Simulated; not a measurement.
# The substitutional impurity As_Al in Al2O3 (R-3c) at charge +1

Aim: the structure, spin and electronic states of As_Al in Al2O3 (R-3c) with charge +1. The model is a cell of 80 host atoms with 1 Al taken out and 1 As put in.

Program: an electronic-structure code. Level of theory: plane-wave PAW DFT, PBEsol; relaxation and single points of a defect supercell at fixed charge in a uniform background. Results are calculated unless marked as measured.

## (1) Set-up

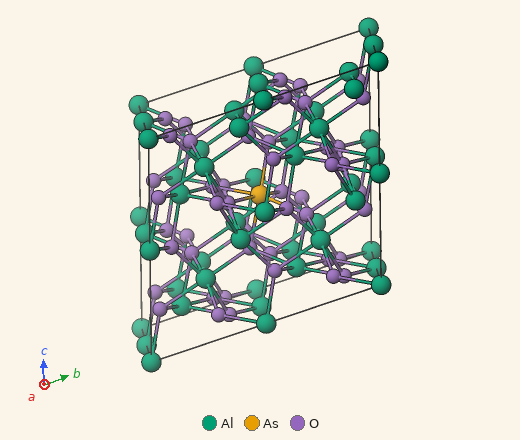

Start, viewed slightly off an axis; aluminium teal, arsenic orange, oxygen purple. Bonds to atoms that aren't drawn are left out. Some periodic images of atoms are drawn too.

The cell holds 80 atoms: 31 Al, 1 As and 48 O. Cell: a = 10.278 Å, b = 10.278 Å, c = 10.278 Å, α = 55.3°, β = 55.3°, γ = 55.3°. It derives from Al2O3 (space group R-3c). Nearest the centre at fractional (0.426, 0.426, 0.426): As2 at 0.00 Å, O49 at 1.86 Å, O20 at 1.86 Å, O26 at 1.86 Å, O47 at 1.97 Å, O25 at 1.97 Å, O18 at 1.97 Å, Al1 at 2.66 Å. The cell carries charge +1.

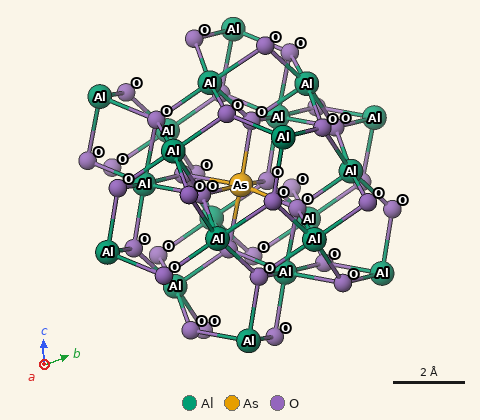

The atoms within 5 Å of the centre.

Known beforehand: the electronic dielectric constant, (3.29, 3.29, 3.26), and the static one, (9.66, 9.66, 11.75), from a response run on this crystal (DFPT, PBEsol) at that run's own cell.

The cell's shortest repeat is 9.5 Å.

The total moment is held at 1 μB.

## (2) Relaxation, PBEsol

Random displacements of about 0.05 Å break the site symmetry at the start, so that the relaxation can reach a distorted minimum if there is one. Forces are taken at one point at (¼, ¼, ¼). The cell holds 1 electron fewer than the neutral one, with a uniform background that keeps it neutral on the whole. The electron count is odd, so at least one spin is unpaired; this run locks the moment at 1 μB.

Input file qp1_M1.relax/input.yaml:

```yaml
crystal:
  lattice:
    - [4.77330533, 2.75586912, 8.67524507]
    - [-4.77330533, 2.75586912, 8.67524507]
    - [0.0, -5.51173823, 8.67524507]
  atoms:
    - { symbol: Al, position: [0.3239766, 0.3239766, 0.3239766] }
    - { symbol: As, position: [0.4260234, 0.4260234, 0.4260234] }
    - { symbol: Al, position: [0.0739766, 0.0739766, 0.0739766] }
    - { symbol: Al, position: [0.1760234, 0.1760234, 0.1760234] }
    - { symbol: O, position: [0.22208415, 0.02791585, 0.375] }
    - { symbol: O, position: [0.47208415, 0.125, 0.27791585] }
    - { symbol: O, position: [0.02791585, 0.375, 0.22208415] }
    - { symbol: O, position: [0.375, 0.22208415, 0.02791585] }
    - { symbol: O, position: [0.125, 0.27791585, 0.47208415] }
    - { symbol: O, position: [0.27791585, 0.47208415, 0.125] }
    - { symbol: Al, position: [0.3239766, 0.3239766, 0.8239766] }
    - { symbol: Al, position: [0.4260234, 0.4260234, 0.9260234] }
    - { symbol: Al, position: [0.0739766, 0.0739766, 0.5739766] }
    - { symbol: Al, position: [0.1760234, 0.1760234, 0.6760234] }
    - { symbol: O, position: [0.22208415, 0.02791585, 0.875] }
    - { symbol: O, position: [0.47208415, 0.125, 0.77791585] }
    - { symbol: O, position: [0.02791585, 0.375, 0.72208415] }
    - { symbol: O, position: [0.375, 0.22208415, 0.52791585] }
    - { symbol: O, position: [0.125, 0.27791585, 0.97208415] }
    - { symbol: O, position: [0.27791585, 0.47208415, 0.625] }
    - { symbol: Al, position: [0.3239766, 0.8239766, 0.3239766] }
    - { symbol: Al, position: [0.4260234, 0.9260234, 0.4260234] }
    - { symbol: Al, position: [0.0739766, 0.5739766, 0.0739766] }
    - { symbol: Al, position: [0.1760234, 0.6760234, 0.1760234] }
    - { symbol: O, position: [0.22208415, 0.52791585, 0.375] }
    - { symbol: O, position: [0.47208415, 0.625, 0.27791585] }
    - { symbol: O, position: [0.02791585, 0.875, 0.22208415] }
    - { symbol: O, position: [0.375, 0.72208415, 0.02791585] }
    - { symbol: O, position: [0.125, 0.77791585, 0.47208415] }
    - { symbol: O, position: [0.27791585, 0.97208415, 0.125] }
    - { symbol: Al, position: [0.3239766, 0.8239766, 0.8239766] }
    - { symbol: Al, position: [0.4260234, 0.9260234, 0.9260234] }
    - { symbol: Al, position: [0.0739766, 0.5739766, 0.5739766] }
    - { symbol: Al, position: [0.1760234, 0.6760234, 0.6760234] }
    - { symbol: O, position: [0.22208415, 0.52791585, 0.875] }
    - { symbol: O, position: [0.47208415, 0.625, 0.77791585] }
    - { symbol: O, position: [0.02791585, 0.875, 0.72208415] }
    - { symbol: O, position: [0.375, 0.72208415, 0.52791585] }
    - { symbol: O, position: [0.125, 0.77791585, 0.97208415] }
    - { symbol: O, position: [0.27791585, 0.97208415, 0.625] }
    - { symbol: Al, position: [0.8239766, 0.3239766, 0.3239766] }
    - { symbol: Al, position: [0.9260234, 0.4260234, 0.4260234] }
    - { symbol: Al, position: [0.5739766, 0.0739766, 0.0739766] }
    - { symbol: Al, position: [0.6760234, 0.1760234, 0.1760234] }
    - { symbol: O, position: [0.72208415, 0.02791585, 0.375] }
    - { symbol: O, position: [0.97208415, 0.125, 0.27791585] }
    - { symbol: O, position: [0.52791585, 0.375, 0.22208415] }
    - { symbol: O, position: [0.875, 0.22208415, 0.02791585] }
    - { symbol: O, position: [0.625, 0.27791585, 0.47208415] }
    - { symbol: O, position: [0.77791585, 0.47208415, 0.125] }
    - { symbol: Al, position: [0.8239766, 0.3239766, 0.8239766] }
    - { symbol: Al, position: [0.9260234, 0.4260234, 0.9260234] }
    - { symbol: Al, position: [0.5739766, 0.0739766, 0.5739766] }
    - { symbol: Al, position: [0.6760234, 0.1760234, 0.6760234] }
    - { symbol: O, position: [0.72208415, 0.02791585, 0.875] }
    - { symbol: O, position: [0.97208415, 0.125, 0.77791585] }
    - { symbol: O, position: [0.52791585, 0.375, 0.72208415] }
    - { symbol: O, position: [0.875, 0.22208415, 0.52791585] }
    - { symbol: O, position: [0.625, 0.27791585, 0.97208415] }
    - { symbol: O, position: [0.77791585, 0.47208415, 0.625] }
    - { symbol: Al, position: [0.8239766, 0.8239766, 0.3239766] }
    - { symbol: Al, position: [0.9260234, 0.9260234, 0.4260234] }
    - { symbol: Al, position: [0.5739766, 0.5739766, 0.0739766] }
    - { symbol: Al, position: [0.6760234, 0.6760234, 0.1760234] }
    - { symbol: O, position: [0.72208415, 0.52791585, 0.375] }
    - { symbol: O, position: [0.97208415, 0.625, 0.27791585] }
    - { symbol: O, position: [0.52791585, 0.875, 0.22208415] }
    - { symbol: O, position: [0.875, 0.72208415, 0.02791585] }
    - { symbol: O, position: [0.625, 0.77791585, 0.47208415] }
    - { symbol: O, position: [0.77791585, 0.97208415, 0.125] }
    - { symbol: Al, position: [0.8239766, 0.8239766, 0.8239766] }
    - { symbol: Al, position: [0.9260234, 0.9260234, 0.9260234] }
    - { symbol: Al, position: [0.5739766, 0.5739766, 0.5739766] }
    - { symbol: Al, position: [0.6760234, 0.6760234, 0.6760234] }
    - { symbol: O, position: [0.72208415, 0.52791585, 0.875] }
    - { symbol: O, position: [0.97208415, 0.625, 0.77791585] }
    - { symbol: O, position: [0.52791585, 0.875, 0.72208415] }
    - { symbol: O, position: [0.875, 0.72208415, 0.52791585] }
    - { symbol: O, position: [0.625, 0.77791585, 0.97208415] }
    - { symbol: O, position: [0.77791585, 0.97208415, 0.625] }
  host:
    repeats: [2, 2, 2]
    atoms:
      - { symbol: Al, position: [0.6479532, 0.6479532, 0.6479532] }
      - { symbol: Al, position: [0.8520468, 0.8520468, 0.8520468] }
      # ... 8 more atoms of the perfect host
total_charge: 1
basis:
  ecutwfc: 420
  xc_grid: 2
hamiltonian:
  xc: pbesol
  pseudopotentials: { kind: paw, paw: { folder: soft_1 }, xc_functional: pbe }
kpoints:
  mp_grid: { grid: [1, 1, 1], shift: [0.25, 0.25, 0.25] }
magnetization:
  spin_polarized: true
  initial_magnetization: 1
  spin_locking: { lock_magnetization: hard }
scf:
  occupations: { method: fixed }
  max_iter: 100
output:
  forces: true
  charged_corrections:
    epsilon: [3.29, 3.29, 3.26]
    static_epsilon: [9.66, 9.66, 11.75]
    defect_position: [0.426023, 0.426023, 0.426023]
relax:
  f_tol: 0.02
  max_steps: 80
  random_displacement: { amplitude: 0.05, seed: 3128 }
checkpoint:
  write: "../qp1_M1.relax.run"
  compress: false
  write_wavefunctions: true
  write_every: 100000
```

Launch:

```sh
dft run input.yaml --threads 4 --pin off --max-ram 7536MiB --backend cpu --events-out ev --progress --plain --runs-dir out
```

Numbers of over 12 decimals in the logs are rounded to 6 here.

Output:

```text
[... repeated set-up lines and file paths are left out, and long positions are rounded to six places ...]
Engine: dft, aarch64-unknown-linux-gnu
Pseudopotentials: kind: paw
Pseudopotential: Al, paw, valence charge 3, recommended cutoff 420 eV (normal), soft_1/Al.paw
Pseudopotential: As, paw, valence charge 15, recommended cutoff 420 eV (normal), soft_1/As.paw
Pseudopotential: O, paw, valence charge 6, recommended cutoff 420 eV (normal), soft_1/O.paw
Functional definition: PBEsol
  exchange = pbesol_x
  correlation = pbesol_c
Crystal: 80 atoms, lattice volume = 684.717 Å³
Basis set: ecut = 420 eV, 13355 PW (Γ), exchange–correlation on 144×144×144 points (8 copies of the dense FFT grid, shifted against one another)
Bands: 278, of which v1, the nominal top of the filled ones, is band 198 counted from 1 (197 counted from 0)
Symmetry: 1 space group operations
k-points: 1
Non-local potential: Al, projectors of the file, l = 0: 2, l = 1: 2, l = 2: 1
Non-local potential: As, projectors of the file, l = 0: 2, l = 1: 2, l = 2: 3, l = 3: 1
Non-local potential: O, projectors of the file, l = 0: 2, l = 1: 2, l = 2: 1
PAW form: soft (Blöchl's): semilocal exchange-correlation on the pseudo side does not see the compensation charge
PAW frozen core: Al, regenerated for the run's functional, and the local potential with it (the file was generated under x = pbe(κ = 0.804, μ = 0.219515), c = pbe(β = 0.066725))
PAW frozen core: As, regenerated for the run's functional, and the local potential with it (the file was generated under x = pbe(κ = 0.804, μ = 0.219515), c = pbe(β = 0.066725))
PAW frozen core: O, regenerated for the run's functional, and the local potential with it (the file was generated under x = pbe(κ = 0.804, μ = 0.219515), c = pbe(β = 0.066725))
PAW one-centre angular grid: Al, 110 points (default); XC on 64 Gauss nodes
PAW one-centre angular grid: As, 590 points (default); XC on 64 Gauss nodes
PAW one-centre angular grid: O, 110 points (default); XC on 64 Gauss nodes
Initial density: superposition of atomic densities (chi_scale 0.1, normalization cell, long waves kept (reshape's long-wave potential 0.32 eV rms))
Starting moments: Σ|m| = 1 μB on 80 of 80 sites
Initial wavefunctions: pseudopotential atomic-orbital guess
Functional: x = pbesol(κ = 0.804, μ = 0.123457), c = pbesol(β = 0.046)
SCF iter   1: F=—  HF=-48147.501974 eV  |F-HF|=—  |Δ(HF+E_count)|=         —  Δρ=6.13e-2 (↑6.10e-2 ↓6.13e-2)  dr2=9.54e1  dr2_m=1.79e-1  M=1.000 μB ∫|m|=1.042 μB  β_m=0.30  ethr=3.10e-3  ⟨swp⟩=5.0  Hψ=1798  notcnv=0  defer=154
preconditioner: auto → Resta (q_TF=auto, 2.489 Å⁻¹)  ε∞=3.3  [insulator: Δε(μ)=2.904 eV  Ē_g=18.196 eV  n_scr=174 (ndim 8)  ℏωp=27.8 eV  f_vac=0.000  ε∞_Penn≈3.3]
spin=Collinear: Resta preconditioning applied to the charge; magnetization (m = ρ↑ − ρ↓) channel mixes plain (no charge-response kernel on spin).
SCF iter   2: F=—  HF=-48126.758886 eV  |F-HF|=—  |Δ(HF+E_count)|=    2.07e1  Δρ=3.02e-2 (↑2.99e-2 ↓3.02e-2)  dr2=2.40e1  dr2_m=8.77e-2  M=1.000 μB ∫|m|=1.042 μB  β_m=0.43  ethr=3.10e-3  ⟨swp⟩=2.0  Hψ=932  notcnv=0  defer=151
SCF iter   3: F=—  HF=-48120.204974 eV  |F-HF|=—  |Δ(HF+E_count)|=    6.55e0  Δρ=1.28e-2 (↑1.26e-2 ↓1.28e-2)  dr2=2.22e0  dr2_m=1.39e-2  M=1.000 μB ∫|m|=1.059 μB  β_m=0.70  ethr=3.10e-3  ⟨swp⟩=2.0  Hψ=792  notcnv=0  defer=156
SCF iter   4: F=—  HF=-48119.756504 eV  |F-HF|=—  |Δ(HF+E_count)|=   4.48e-1  Δρ=1.02e-3 (↑1.02e-3 ↓1.01e-3)  dr2=1.87e-2  dr2_m=7.41e-5  M=1.000 μB ∫|m|=1.084 μB  β_m=0.72  ethr=5.61e-4  ⟨swp⟩=2.0  Hψ=972  notcnv=0  defer=157
SCF iter   5: F=—  HF=-48119.761212 eV  |F-HF|=—  |Δ(HF+E_count)|=   4.71e-3  Δρ=5.16e-4 (↑5.01e-4 ↓5.16e-4)  dr2=4.93e-3  dr2_m=1.27e-5  M=1.000 μB ∫|m|=1.086 μB  β_m=0.70  ethr=4.73e-6  ⟨swp⟩=3.0  Hψ=809  notcnv=0  defer=157
SCF iter   6: F=—  HF=-48119.762113 eV  |F-HF|=—  |Δ(HF+E_count)|=   9.01e-4  Δρ=2.03e-4 (↑2.02e-4 ↓2.03e-4)  dr2=7.82e-4  dr2_m=3.51e-6  M=1.000 μB ∫|m|=1.086 μB  β_m=0.73  ethr=1.25e-6  ⟨swp⟩=2.0  Hψ=805  notcnv=0  defer=157
SCF iter   7: F=—  HF=-48119.762320 eV  |F-HF|=—  |Δ(HF+E_count)|=   2.07e-4  Δρ=5.94e-5 (↑5.67e-5 ↓5.94e-5)  dr2=8.21e-5  dr2_m=2.44e-7  M=1.000 μB ∫|m|=1.086 μB  β_m=0.70  ethr=1.98e-7  ⟨swp⟩=2.0  Hψ=802  notcnv=0  defer=157
SCF iter   8: F=—  HF=-48119.762350 eV  |F-HF|=—  |Δ(HF+E_count)|=   3.00e-5  Δρ=2.06e-5 (↑2.06e-5 ↓1.99e-5)  dr2=1.20e-5  dr2_m=2.63e-8  M=1.000 μB ∫|m|=1.086 μB  β_m=0.77  ethr=2.53e-9  ⟨swp⟩=4.0  Hψ=1634  notcnv=0
SCF iter   9: F=-48119.762354 eV  HF=-48119.762355 eV  |F-HF|=9.61e-7  |Δ(HF+E_count)|=   5.12e-6  Δρ=9.10e-6 (↑9.05e-6 ↓9.10e-6)  dr2=1.81e-6  dr2_m=1.03e-9  M=1.000 μB ∫|m|=1.086 μB  ethr=2.53e-9  ⟨swp⟩=3.0  Hψ=1354  notcnv=0
SCF 1 converged in 9 iterations: F = -48119.762354 eV  dr2 = 1.81e-6
  greatest PAW one-centre occupation: 1.000 electrons in one spin orbital (limit 2), on the As atom at site 1 (counted from 0), in its partial waves of l = 2
relax step   1: F+E_penalty+E_count = -48119.76235423 eV  Δ(F+E_penalty+E_count) = +0.000e0 eV  max|allowed force component| = 2.833e0 eV/Å  Δτ_max = 0.0000 Å  (9 SCF iters, dr2 threshold 1.00e-5 eV, accepted)
[... the SCF cycles and remarks between the steps are left out from here to the last step ...]
relax step   2: F+E_penalty+E_count = -48121.58926129 eV  Δ(F+E_penalty+E_count) = -1.827e0 eV  max|allowed force component| = 1.486e0 eV/Å  Δτ_max = 0.0566 Å  (6 SCF iters, dr2 threshold 1.00e-4 eV, accepted)
relax step   3: F+E_penalty+E_count = -48122.44235265 eV  Δ(F+E_penalty+E_count) = -8.531e-1 eV  max|allowed force component| = 1.367e-1 eV/Å  Δτ_max = 0.0644 Å  (6 SCF iters, dr2 threshold 1.00e-4 eV, accepted)
relax step   4: F+E_penalty+E_count = -48122.45153867 eV  Δ(F+E_penalty+E_count) = -9.186e-3 eV  max|allowed force component| = 5.735e-2 eV/Å  Δτ_max = 0.0157 Å  (6 SCF iters, dr2 threshold 1.17e-6 eV, accepted)
SCF iter   1: F=—  HF=-48122.451730 eV  |F-HF|=—  |Δ(HF+E_count)|=         —  Δρ=1.68e-4 (↑1.38e-4 ↓1.68e-4)  dr2=4.11e-4  dr2_m=2.22e-5  M=1.000 μB ∫|m|=1.092 μB  β_m=0.30  ethr=7.32e-7  ⟨swp⟩=4.0  Hψ=1089  notcnv=0  defer=157
SCF iter   2: F=—  HF=-48122.451655 eV  |F-HF|=—  |Δ(HF+E_count)|=   7.58e-5  Δρ=1.14e-4 (↑9.02e-5 ↓1.14e-4)  dr2=1.71e-4  dr2_m=1.18e-5  M=1.000 μB ∫|m|=1.092 μB  β_m=0.56  ethr=1.04e-7  ⟨swp⟩=1.5  Hψ=575  notcnv=0  defer=155
SCF iter   3: F=—  HF=-48122.451620 eV  |F-HF|=—  |Δ(HF+E_count)|=   3.48e-5  Δρ=2.11e-5 (↑2.11e-5 ↓1.90e-5)  dr2=9.30e-6  dr2_m=6.62e-7  M=1.000 μB ∫|m|=1.092 μB  β_m=0.57  ethr=4.33e-8  ⟨swp⟩=2.0  Hψ=802  notcnv=0  defer=155
SCF iter   4: F=—  HF=-48122.452080 eV  |F-HF|=—  |Δ(HF+E_count)|=   4.61e-4  Δρ=9.44e-6 (↑7.19e-6 ↓9.44e-6)  dr2=1.16e-6  dr2_m=6.02e-8  M=1.000 μB ∫|m|=1.092 μB  β_m=0.72  ethr=2.36e-9  ⟨swp⟩=2.0  Hψ=774  notcnv=0  defer=150
SCF iter   5: F=—  HF=-48122.452080 eV  |F-HF|=—  |Δ(HF+E_count)|=   1.02e-7  Δρ=3.24e-6 (↑3.24e-6 ↓2.57e-6)  dr2=1.73e-7  dr2_m=1.96e-9  M=1.000 μB ∫|m|=1.092 μB  β_m=0.65  ethr=2.94e-10  ⟨swp⟩=2.0  Hψ=792  notcnv=0  defer=150
iter 6 did not close the SCF: its close was put off for a magnetic moment that had not settled (scf_convergence_deferred on its scf_iter line)
SCF iter   6: F=-48122.452080 eV  HF=-48122.452080 eV  |F-HF|=1.15e-9  |Δ(HF+E_count)|=   4.06e-8  Δρ=8.09e-7 (↑8.09e-7 ↓7.65e-7)  dr2=8.99e-9  dr2_m=8.99e-10  M=1.000 μB ∫|m|=1.092 μB  β_m=0.82  ethr=2.53e-11  ⟨swp⟩=4.0  Hψ=1356  notcnv=0
SCF iter   7: F=-48122.452080 eV  HF=-48122.452080 eV  |F-HF|=1.63e-9  |Δ(HF+E_count)|=   3.70e-9  Δρ=3.06e-7 (↑3.06e-7 ↓2.84e-7)  dr2=1.72e-9  dr2_m=2.62e-11  M=1.000 μB ∫|m|=1.092 μB  ethr=2.28e-12  ⟨swp⟩=1.0  Hψ=1365  notcnv=0
SCF 5 converged in 7 iterations: F = -48122.452080 eV  dr2 = 1.72e-9
relax step   5: F+E_penalty+E_count = -48122.45208014 eV  Δ(F+E_penalty+E_count) = -5.415e-4 eV  max|allowed force component| = 6.815e-3 eV/Å  Δτ_max = 0.0038 Å  (7 SCF iters, accepted)
NSCF: frozen V_eff on 1 k-points
the band table was solved once a step of the walk had ended and its energy, with any forces and stress, was formed, with the checks that follow a solve (2849 applications of the Hamiltonian). They found nothing against the state; [...]
SCF converged after 7 iterations
Stability checked in part: among states of this total moment the steps that led to this state did not find it unstable. No probe was made; neither looks for a lower state of another moment (fixed_total_moment; see scf.lower_state_search)
Magnetization: 1.0000 μB (198.0000 up, 197.0000 down)
Absolute magnetization: 1.0717 μB (∫|ρ↑−ρ↓|, with the PAW one-centre terms)
Spin contamination: 0.0007 ħ² per cell (⟨S²⟩ above its minimum at these occupations)
Per-site moments (μB) at R_I (Å): [(-0.000324544, 0.758353), (0.185949, 0.797206), (0.000223306, 0.767659), [... 77 left out ...]
Free energy (F): -48122.452080 eV
Harris-Foulkes:  -48122.452080 eV  (|F-HF|=1.63e-9)
Internal energy: -48122.452080 eV  (E = F + TS)
E sigma→0 (E₀):  -48122.452080 eV
Fermi energy:    10.112810 (↑ 10.112810, ↓ 7.633740) eV
--- Per-component energies (eV) ---
  E_band       = 229.455504
  E_kinetic    = 9150.475386
  E_local      = -18247.865030  (includes V_loc(G=0)·N_el)
  E_nonlocal   = 2427.991602
  E_hartree    = 7340.724268
  E_xc         = -4702.226170
  E_vxc        = -5445.392159  (∫ρ·V_xc dr)
  E_paw        = -23693.730962  (= ΣΔE_a)
  E_vpaw       = -2337.239340  (= ΣTr[D̂ρ^β])
  E_aug_tail   = 0.037954  (compensation charges beyond the density's cutoff)
  E_ewald      = -20401.112689
  E_core_change = 3.253561  (= ΣΔE_core)
  E_smearing   = -0.000000  (= −TS)
  E_closure    = -0.000000  (closes the sum)
  E_deformation_potential = 18.670996  (in the stress; not in F)
  Σ components = -48122.452080   (vs F -48122.452080, Δ=0.00e0)
--- Forces (eV/Å), atoms counted from 1 ---
  atom   1  Al    -0.00031731    -0.00043206    -0.00324452
  atom   2  As    -0.00086449     0.00158805     0.00681545
  [... 15 atoms left out ...]
  atom  18  O     -0.00021220    -0.00015534    -0.00127669
  [... 1 atom left out ...]
  atom  20  O     -0.00063509     0.00146544     0.00036126
  [... 4 atoms left out ...]
  atom  25  O      0.00046916    -0.00001330    -0.00123784
  atom  26  O      0.00179394    -0.00078010     0.00013733
  [... 20 atoms left out ...]
  atom  47  O     -0.00014835    -0.00038013    -0.00052051
  [... 1 atom left out ...]
  atom  49  O     -0.00000415    -0.00138947     0.00074724
  [... 3 atoms left out ...]
  atom  53  Al     0.00278736    -0.00038926    -0.00139860
  [... 9 atoms left out ...]
  atom  63  Al    -0.00134935     0.00320655    -0.00131276
  [... 17 atoms left out ...]
  max |Σ_I F_I| component: 1.51e-5 eV/Å
--- Charged-cell corrections in eV (Makov–Payne, q = +1.000 e, ε = [9.660, 9.660, 11.750]) ---
  F (periodic)     = -48122.452080  (uncorrected; the corrections below are reported, never added to it)
  E_corr1          = +0.228800  (monopole, q²α_M/2ε̄L, of the cell on which ε is isotropic)
  F Makov-Payne    = -48122.223280  (F + E_corr1; no measured alignment; for a localised charge, not one spread in a band: unchecked)
  no potential alignment in this run, which stands beside a crystal: run the host's input off dft write-host-input, and read the two finished runs by dft place-levels (neither reads a slab, a wire or a sheet, whose cell leaves a vacuum)
--- Band table (eV) ---
  k-point 0 ↑: bands = ["-27.5832", "-27.5832", "-27.5725", "-27.5654", [... 270 left out ...] "20.6147", "20.6832", "20.7134", "20.7957"]
  k-point 0 ↓: bands = ["-27.4870", "-27.4870", "-27.4665", "-27.4641", [... 270 left out ...] "20.6281", "20.7003", "20.7269", "20.8091"]
--- Relaxed structure (5 steps of the walk, 5 accepted, 0 SCFs on fresh bases) ---
  F+E_penalty+E_count = -48122.45208014 eV   max|allowed force component| = 6.815e-3 eV/Å
  atoms:
    - { symbol: Al, position: [0.321183, 0.322065, 0.321580] }
    - { symbol: As, position: [0.426428, 0.427291, 0.426858] }
    [... 15 atoms left out ...]
    - { symbol: O, position: [0.377561, 0.216539, 0.527417] }
    [... 1 atom left out ...]
    - { symbol: O, position: [0.269149, 0.471328, 0.635147] }
    [... 4 atoms left out ...]
    - { symbol: O, position: [0.215652, 0.527887, 0.377964] }
    - { symbol: O, position: [0.470463, 0.635620, 0.269546] }
    [... 20 atoms left out ...]
    - { symbol: O, position: [0.527004, 0.378432, 0.216061] }
    [... 1 atom left out ...]
    - { symbol: O, position: [0.634725, 0.270031, 0.470870] }
    [... 3 atoms left out ...]
    - { symbol: Al, position: [0.577939, 0.066305, 0.577083] }
    [... 9 atoms left out ...]
    - { symbol: Al, position: [0.576667, 0.578805, 0.065852] }
    [... 17 atoms left out ...]
```

Run time: 94 s. Hardware: 4 threads of Arm Neoverse V1, shared host; peak memory 2.3 GiB.

(Part 1 of 2 ends here.)

[Logs are printed without paths, hosts, clocks, repeated set-up lines and the standing remarks that a program may print on its own settings, such as how far it seeks lower states.]

[Hosts, paths, dates, database ids (printed as entryN), source tags and the programs' standing remarks are cut or masked in the printed files.]

[A defect's name tells the site on which it was built; relaxed atoms can leave that site.]

[For some hosts the program warned that the k-mesh of the response run may be too coarse for force constants and the static dielectric constant; such warnings are not shown here.]
